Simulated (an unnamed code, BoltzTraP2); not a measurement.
## Zn2SeS: deformation potentials from strained cells

Aim: how do the band edges of Zn2SeS move and split under small strains? The cell was relaxed beforehand at this level; its volume lies 3.5 % under that of the starting entry.

Main program and level: unnamed code; DFT PBEsol+D4, scalar-relativistic, plane waves, PAW.

## Step 1: The structure

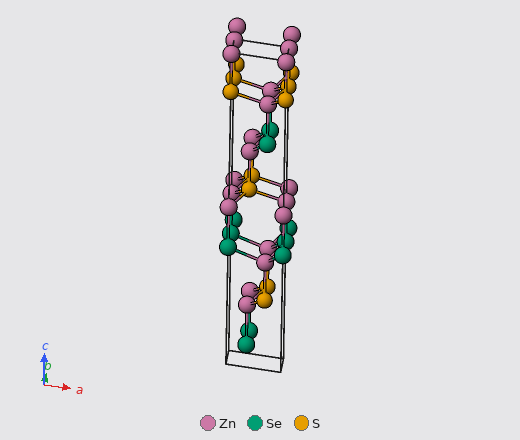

The starting structure, seen slightly off an axis (zinc pink, selenium teal, sulfur orange). 1×2×1 cells are drawn. This picture shows the conventional cell, with its axes. Some periodic images of atoms are drawn too.

Structure file:

```cif
data_structure
_symmetry_space_group_name_H-M 'P 1'
_symmetry_Int_Tables_number 1
_cell_length_a 6.6939
_cell_length_b 6.6939
_cell_length_c 6.6939
_cell_angle_alpha 33.514
_cell_angle_beta 33.514
_cell_angle_gamma 33.514
_cell_volume 81.44
loop_
_atom_site_label
_atom_site_type_symbol
_atom_site_fract_x
_atom_site_fract_y
_atom_site_fract_z
_atom_site_occupancy
Zn1 Zn 0.00401 0.00401 0.00401 1
Zn2 Zn 0.49618 0.49618 0.49618 1
Se3 Se 0.62425 0.62425 0.62425 1
S4 S 0.12557 0.12557 0.12557 1
```

## Step 2: Tighter thresholds

The runs that follow take small differences, which need a base closer to rest than an ordinary relaxation gives.

input.yaml

```yaml
crystal:
  lattice:
    - [1.9299454733, 1.1142545385, 6.3120205077]
    - [-1.9299454733, 1.1142545385, 6.3120205077]
    - [0.0, -2.2285090771, 6.3120205077]
  atoms:
    - { symbol: Zn, position: [0.0040067192, 0.0040067192, 0.0040067192] }
    - { symbol: Zn, position: [0.4961771443, 0.4961771443, 0.4961771443] }
    - { symbol: Se, position: [0.6242498033, 0.6242498033, 0.6242498033] }
    - { symbol: S, position: [0.1255653332, 0.1255653332, 0.1255653332] }
kpoints:
  mp_grid: { grid: [9, 9, 9] }
hamiltonian:
  xc: pbesol
  dispersion: d4
scf:
  occupations: { method: fixed }
output:
  forces: true
  stress: true
  eigenvalues: true
relax:
  adjacent_minimum: "off"
  f_tol: 0.001
  max_steps: 60
  cell: { stress_tol: 0.01 }
```

On the command line:

```bash
$ dft run input.yaml --threads 2 --pin off --max-ram 5120MiB --backend cpu --events-out ev --progress --plain --runs-dir out
```

Numbers of over 12 decimals in the logs are rounded to 6 here.

The log of the run:

```text
[...]
cell:  # Å, volume = 81.4422 Å³
    - [1.929957, 1.114261, 6.311954]
    - [-1.929957, 1.114261, 6.311954]
    - [0, -2.228522, 6.311954]
  atoms:
    - { symbol: Zn, position: [0.00400854, 0.00400854, 0.00400854] }
    - { symbol: Zn, position: [0.496171, 0.496171, 0.496171] }
    - { symbol: Se, position: [0.624252, 0.624252, 0.624252] }
    - { symbol: S, position: [0.125567, 0.125567, 0.125567] }
[key lines of the parts left out:]
SCF converged after 7 iterations
Free energy (F): -12874.586865 eV
Fermi energy:    6.942548 eV
P = ⅓ Tr σ = -0.0003 GPa (-0.003 kbar)
```

Run time: 20 s. Hardware: 2 threads of Intel Xeon Platinum 8488C (Sapphire Rapids), shared host; peak memory 0.53 GiB.

Little changed from the start: no atom moved by 0.005 Å and no cell edge by 0.1 %.

Numbers from this step:

| Item | Value |
| --- | --- |
| free energy | -12874.5869 eV |
| pressure | -2.89e-4 GPa |
| energy per atom | -3218.6467 eV |
| volume per atom | 20.36 Å³ |
| VBM k | 0, 0, 0 |
| CBM k | 0, 0, 0 |
| gap on the ground-state mesh | 1.492 eV |
| direct gap on the ground-state mesh | 1.492 eV |

## Step 3: Effective masses

Central differences along 13 directions give the curvature at each extremum. Two step lengths are used, which the caption names.

input.yaml

```yaml
crystal:
  lattice:
    - [1.9299568194, 1.1142610892, 6.3119542848]
    - [-1.9299568194, 1.1142610892, 6.3119542848]
    - [0.0, -2.2285221785, 6.3119542848]
  atoms:
    - { symbol: Zn, position: [0.0040085384, 0.0040085384, 0.0040085384] }
    - { symbol: Zn, position: [0.4961714889, 0.4961714889, 0.4961714889] }
    - { symbol: Se, position: [0.6242521556, 0.6242521556, 0.6242521556] }
    - { symbol: S, position: [0.1255668172, 0.1255668172, 0.1255668172] }
kpoints:
  mp_grid: { grid: [9, 9, 9] }
hamiltonian:
  xc: pbesol
  dispersion: d4
scf:
  occupations: { method: gaussian, width: 0.01 }
  n_extra_bands: 10
output:
  eigenvalues: true
  eigenstates:
    kpoints:
      - [0.0, 0.0, 0.0]
      - [0.002457297, -0.002457297, 0.0]
      - [0.001418721, 0.001418721, -0.002837443]
      - [0.00803663, 0.00803663, 0.00803663]
      - [0.002740759, -0.000734384, -0.002006375]
      - [0.000734384, -0.002740759, 0.002006375]
      - [0.007420327, 0.003945184, 0.005682755]
      - [-0.003945184, -0.007420327, -0.005682755]
      [... 98 more points cut here ...]
checkpoint:
  read: start.run
  write: ck
  compress: false
  write_wavefunctions: false
  write_every: 100000
```

The log of the run:

```text
Warning: checkpoint.read: basis.xc_grid differs: saved 2, current 1 (points along each axis for each point of the dense box; where the key is left out runs that use forces, runs that use the stress, dielectric runs by a finite field, finite-displacement phonons, runs of phonons.displacement_patterns under a GGA or a meta-GGA, phonons by method: dfpt, dielectric runs by the response, runs on support functions, runs on [...]
[...]
--- Band table (eV; the first three rows and the last of 85) ---
  k-point 0: bands = [... 19 lower, 5.6864, 6.7296, 6.9425, 6.9425, 8.4350, 9.7371, 12.7087, 12.7087, ... 6 higher]
  k-point 1: bands = [... 19 lower, 5.5493, 6.0017, 6.5742, 6.7210, 9.2258, 10.4240, 12.4013, 12.8505, ... 6 higher]
  k-point 2: bands = [... 19 lower, 4.6093, 5.2335, 6.1126, 6.2282, 10.2295, 11.0711, 11.9763, 12.8457, ... 6 higher]
  k-point 84: bands = [... 19 lower, 5.3082, 5.6498, 6.1144, 6.5679, 10.1566, 10.8263, 12.2508, 12.9983, ... 6 higher]
[key lines of the parts left out:]
SCF converged after 3 iterations
Free energy (F): -12874.586935 eV
Fermi energy:    7.688780 eV
```

The job ended after 12 s (2 threads; peak memory 0.51 GiB; 23 s of CPU time).

This step gave:

```
gap                             : 1.492 eV
least direct gap at the extrema : 1.492 eV
```

Principal masses from central differences at 0.008 and 0.03 1/Å; none where several bands meet, where no mass tensor could be fitted or where the gap at the point is too small for a parabola. Band extrema:

```
      band  point  k1  k2  k3  valleys in the zone  degeneracy  E - E_VBM (eV)  direct gap there (eV)  m1 (m_e)  m2 (m_e)  m3 (m_e)  DOS mass of one valley (m_e)  conductivity mass (m_e)  non-parabolicity (1/eV)
conduction      Γ   0   0   0                    1           1           1.492                  1.492     0.133     0.133     0.137                         0.134                    0.134                        -
   valence      Γ   0   0   0                    1           2               0                  1.492         -         -         -                             -                        -                        -
```

The refined gap is 1.492 eV, within a few meV of the value on the ground-state mesh.

## Step 4: Strained cell: uniform, +0.5 %

Uniform scaling of the cell gives the volume potentials and the stiffness against it.

The cell differs from the one that the last finished run ended in (a 6.694 → 6.727 Å, b 6.694 → 6.727 Å, c 6.694 → 6.727 Å).

input.yaml

```yaml
crystal:
  lattice:
    - [1.9396066035, 1.1198323946, 6.3435140562]
    - [-1.9396066035, 1.1198323946, 6.3435140562]
    - [0.0, -2.2396647893, 6.3435140562]
  atoms:
    - { symbol: Zn, position: [0.0040085384, 0.0040085384, 0.0040085384] }
    - { symbol: Zn, position: [0.4961714889, 0.4961714889, 0.4961714889] }
    - { symbol: Se, position: [0.6242521556, 0.6242521556, 0.6242521556] }
    - { symbol: S, position: [0.1255668172, 0.1255668172, 0.1255668172] }
kpoints:
  mp_grid: { grid: [6, 6, 6] }
hamiltonian:
  xc: pbesol
  dispersion: d4
scf:
  occupations: { method: gaussian, width: 0.01 }
  n_extra_bands: 8
output:
  forces: true
  stress: true
  eigenvalues: true
  eigenstates: { kpoints: [[0.0, 0.0, 0.0], [0.0, 0.0, 0.0]] }
  write_potential: true
  volumetric_format: npy
relax:
  adjacent_minimum: "off"
  f_tol: 0.002
  max_steps: 30
```

The log of the run:

```text
[...]
--- Relaxed structure (3 steps of the walk, 3 accepted, 0 SCFs on fresh bases) ---
  F+E_penalty+E_count = -12874.57743029 eV   max|allowed force component| = 9.403e-4 eV/Å
  atoms:
    - { symbol: Zn, position: [0.00395893, 0.00395893, 0.00395893] }
    - { symbol: Zn, position: [0.496227, 0.496227, 0.496227] }
    - { symbol: Se, position: [0.624316, 0.624316, 0.624316] }
    - { symbol: S, position: [0.125497, 0.125497, 0.125497] }
[key lines of the parts left out:]
SCF converged after 5 iterations
Free energy (F): -12874.577430 eV
Fermi energy:    7.451919 eV
P = ⅓ Tr σ = -1.0671 GPa (-10.671 kbar)
```

The job ended after 8.8 s (2 threads; peak memory 0.45 GiB).

Hardly anything moved in the relaxation; the energy changed by under 0.2 meV an atom.

From the run's Fermi level; bands 1 to 23 are filled. Levels at the listed points:

```
k1  k2  k3  band 21 (eV)  band 22 (eV)  band 23 (eV)  band 24 (eV)  band 25 (eV)  band 26 (eV)
 0   0   0       -0.9278       -0.7176       -0.7176        0.7175         2.048         5.063
 0   0   0       -0.9278       -0.7176       -0.7176        0.7175         2.048         5.063
```

The pressure is -1.07 GPa.

## Step 5: Strained cell: uniform, -0.5 %

The opposite sign, so that central differences cancel the even orders.

The cell differs from the one that the last finished run ended in (a 6.727 → 6.660 Å, b 6.727 → 6.660 Å, c 6.727 → 6.660 Å).

input.yaml: that of step 4 with these lines changed.

```diff
@@ -2,5 +2,5 @@
   lattice:
-    - [1.9396066035, 1.1198323946, 6.3435140562]
-    - [-1.9396066035, 1.1198323946, 6.3435140562]
-    - [0.0, -2.2396647893, 6.3435140562]
+    - [1.9203070353, 1.1086897838, 6.2803945134]
+    - [-1.9203070353, 1.1086897838, 6.2803945134]
+    - [0.0, -2.2173795676, 6.2803945134]
   atoms:
```

The log of the run:

```text
[...]
Crystal: 4 atoms, lattice volume = 80.227 Å³
Basis set: ecut = 420 eV, 1527 PW (Γ), FFT grids on a1−a2, a2, −a2+a3, exchange–correlation on 54×90×54 points (8 copies of the dense FFT grid, shifted against one another)
Bands: 31, of which v1, the nominal top of the filled ones, is band 23 counted from 1 (22 counted from 0)
Symmetry: 6 space group operations
[...]
--- Relaxed structure (3 steps of the walk, 3 accepted, 0 SCFs on fresh bases) ---
  F+E_penalty+E_count = -12874.57706905 eV   max|allowed force component| = 7.500e-4 eV/Å
  atoms:
    - { symbol: Zn, position: [0.00406278, 0.00406278, 0.00406278] }
    - { symbol: Zn, position: [0.496118, 0.496118, 0.496118] }
    - { symbol: Se, position: [0.624182, 0.624182, 0.624182] }
    - { symbol: S, position: [0.125636, 0.125636, 0.125636] }
[key lines of the parts left out:]
SCF converged after 5 iterations
Free energy (F): -12874.577069 eV
Fermi energy:    7.933875 eV
P = ⅓ Tr σ = 1.1772 GPa (11.772 kbar)
```

It took 13 s on 2 threads; peak memory 0.44 GiB.

Hardly anything moved in the relaxation; the energy changed by under 0.2 meV an atom.

From the run's Fermi level; bands 1 to 23 are filled. Levels at the listed points:

```
k1  k2  k3  band 21 (eV)  band 22 (eV)  band 23 (eV)  band 24 (eV)  band 25 (eV)  band 26 (eV)
 0   0   0       -0.9914       -0.7736       -0.7736        0.7736         2.047         4.973
 0   0   0       -0.9914       -0.7736       -0.7736        0.7736         2.047         4.973
```

The pressure is 1.18 GPa.

## Step 6: Strained cell: along x, +0.5 %

A stretch along x gives the potentials and stresses for that axis.

input.yaml: that of step 5 with these lines changed.

```diff
@@ -2,5 +2,5 @@
   lattice:
-    - [1.9203070353, 1.1086897838, 6.2803945134]
-    - [-1.9203070353, 1.1086897838, 6.2803945134]
-    - [0.0, -2.2173795676, 6.2803945134]
+    - [1.9396066035, 1.1142610892, 6.3119542848]
+    - [-1.9396066035, 1.1142610892, 6.3119542848]
+    - [0.0, -2.2285221785, 6.3119542848]
   atoms:
```

The log of the run:

```text
[...]
Crystal: 4 atoms, lattice volume = 81.849 Å³
Basis set: ecut = 420 eV, 1617 PW (Γ), FFT grids on a1−a2, a2, −a2+a3, exchange–correlation on 54×90×54 points (8 copies of the dense FFT grid, shifted against one another)
Bands: 31, of which v1, the nominal top of the filled ones, is band 23 counted from 1 (22 counted from 0)
Symmetry: 2 space group operations
[...]
--- Relaxed structure (4 steps of the walk, 4 accepted, 0 SCFs on fresh bases) ---
  F+E_penalty+E_count = -12874.58082676 eV   max|allowed force component| = 1.694e-3 eV/Å
  atoms:
    - { symbol: Zn, position: [0.00424317, 0.00424317, 0.0032559] }
    - { symbol: Zn, position: [0.496413, 0.496413, 0.495528] }
    - { symbol: Se, position: [0.624024, 0.624024, 0.624976] }
    - { symbol: S, position: [0.125318, 0.125318, 0.126239] }
[key lines of the parts left out:]
SCF converged after 2 iterations
Free energy (F): -12874.580827 eV
Fermi energy:    7.613584 eV
P = ⅓ Tr σ = -0.3538 GPa (-3.538 kbar)
```

It took 19 s on 2 threads; peak memory 0.52 GiB.

Hardly anything moved in the relaxation; the energy changed by under 0.2 meV an atom.

From the run's Fermi level; bands 1 to 23 are filled. Levels at the listed points:

```
k1  k2  k3  band 21 (eV)  band 22 (eV)  band 23 (eV)  band 24 (eV)  band 25 (eV)  band 26 (eV)
 0   0   0       -0.9423       -0.7602       -0.7319        0.7319         2.026             5
 0   0   0       -0.9423       -0.7602       -0.7319        0.7319         2.026             5
```

## Step 7: Strained cell: along x, -0.5 %

The opposite sign, so that central differences cancel the even orders.

input.yaml: that of step 6 with these lines changed.

```diff
@@ -2,4 +2,4 @@
   lattice:
-    - [1.9396066035, 1.1142610892, 6.3119542848]
-    - [-1.9396066035, 1.1142610892, 6.3119542848]
+    - [1.9203070353, 1.1142610892, 6.3119542848]
+    - [-1.9203070353, 1.1142610892, 6.3119542848]
     - [0.0, -2.2285221785, 6.3119542848]
```

The log of the run:

```text
[...]
Crystal: 4 atoms, lattice volume = 81.035 Å³
Basis set: ecut = 420 eV, 1569 PW (Γ), FFT grids on a1−a2, a2, −a2+a3, exchange–correlation on 54×90×54 points (8 copies of the dense FFT grid, shifted against one another)
Bands: 31, of which v1, the nominal top of the filled ones, is band 23 counted from 1 (22 counted from 0)
Symmetry: 2 space group operations
[...]
--- Relaxed structure (4 steps of the walk, 4 accepted, 0 SCFs on fresh bases) ---
  F+E_penalty+E_count = -12874.58064926 eV   max|allowed force component| = 7.564e-4 eV/Å
  atoms:
    - { symbol: Zn, position: [0.00376779, 0.00376779, 0.00477015] }
    - { symbol: Zn, position: [0.495939, 0.495939, 0.496844] }
    - { symbol: Se, position: [0.624500, 0.624500, 0.623453] }
    - { symbol: S, position: [0.125792, 0.125792, 0.124932] }
[key lines of the parts left out:]
SCF converged after 4 iterations
Free energy (F): -12874.580649 eV
Fermi energy:    7.782298 eV
P = ⅓ Tr σ = 0.3923 GPa (3.923 kbar)
```

It took 20 s on 2 threads; peak memory 0.51 GiB; 40 s of CPU time.

No atom moved by 0.005 Å in the relaxation.

From the run's Fermi level; bands 1 to 23 are filled. Levels at the listed points:

```
k1  k2  k3  band 21 (eV)  band 22 (eV)  band 23 (eV)  band 24 (eV)  band 25 (eV)  band 26 (eV)
 0   0   0       -0.9914       -0.7741       -0.7442        0.7442         2.054         4.979
 0   0   0       -0.9914       -0.7741       -0.7442        0.7442         2.054         4.979
```

## Step 8: Strained cell: along z, +0.5 %

A stretch along z gives the potentials and stresses for that axis.

The cell differs from the one that the last finished run ended in (a 6.691 → 6.724 Å, b 6.691 → 6.724 Å, c 6.694 → 6.724 Å).

input.yaml: that of step 7 with these lines changed.

```diff
@@ -2,5 +2,5 @@
   lattice:
-    - [1.9203070353, 1.1142610892, 6.3119542848]
-    - [-1.9203070353, 1.1142610892, 6.3119542848]
-    - [0.0, -2.2285221785, 6.3119542848]
+    - [1.9299568194, 1.1142610892, 6.3435140562]
+    - [-1.9299568194, 1.1142610892, 6.3435140562]
+    - [0.0, -2.2285221785, 6.3435140562]
   atoms:
```

The log of the run:

```text
[...]
Crystal: 4 atoms, lattice volume = 81.849 Å³
Basis set: ecut = 420 eV, 1629 PW (Γ), FFT grids on a1−a2, a2, −a2+a3, exchange–correlation on 54×90×54 points (8 copies of the dense FFT grid, shifted against one another)
Bands: 31, of which v1, the nominal top of the filled ones, is band 23 counted from 1 (22 counted from 0)
Symmetry: 6 space group operations
[...]
--- Relaxed structure (6 steps of the walk, 5 accepted, 0 SCFs on fresh bases) ---
  F+E_penalty+E_count = -12874.58064624 eV   max|allowed force component| = 2.622e-4 eV/Å
  atoms:
    - { symbol: Zn, position: [0.00414369, 0.00414369, 0.00414369] }
    - { symbol: Zn, position: [0.496350, 0.496350, 0.496350] }
    - { symbol: Se, position: [0.624123, 0.624123, 0.624123] }
    - { symbol: S, position: [0.125382, 0.125382, 0.125382] }
[key lines of the parts left out:]
SCF converged after 4 iterations
Free energy (F): -12874.580646 eV
Fermi energy:    7.617898 eV
P = ⅓ Tr σ = -0.3565 GPa (-3.565 kbar)
```

Run time: 15 s. Hardware: 2 threads; peak memory 0.45 GiB.

From the run's Fermi level; bands 1 to 23 are filled. Levels at the listed points:

```
k1  k2  k3  band 21 (eV)  band 22 (eV)  band 23 (eV)  band 24 (eV)  band 25 (eV)  band 26 (eV)
 0   0   0       -0.9762       -0.7299       -0.7299        0.7299         2.077         5.047
 0   0   0       -0.9762       -0.7299       -0.7299        0.7299         2.077         5.047
```

(Part 1 of 2 ends here.)

[Launcher and loader lines and one remark on files are left out of these logs.]

[Logs are printed without paths, hosts, clocks, repeated set-up lines and the standing remarks that a program may print on its own settings, such as how far it seeks lower states.]

[Hosts, paths, dates, database ids (printed as entryN), source tags and the programs' standing remarks are cut or masked in the printed files.]
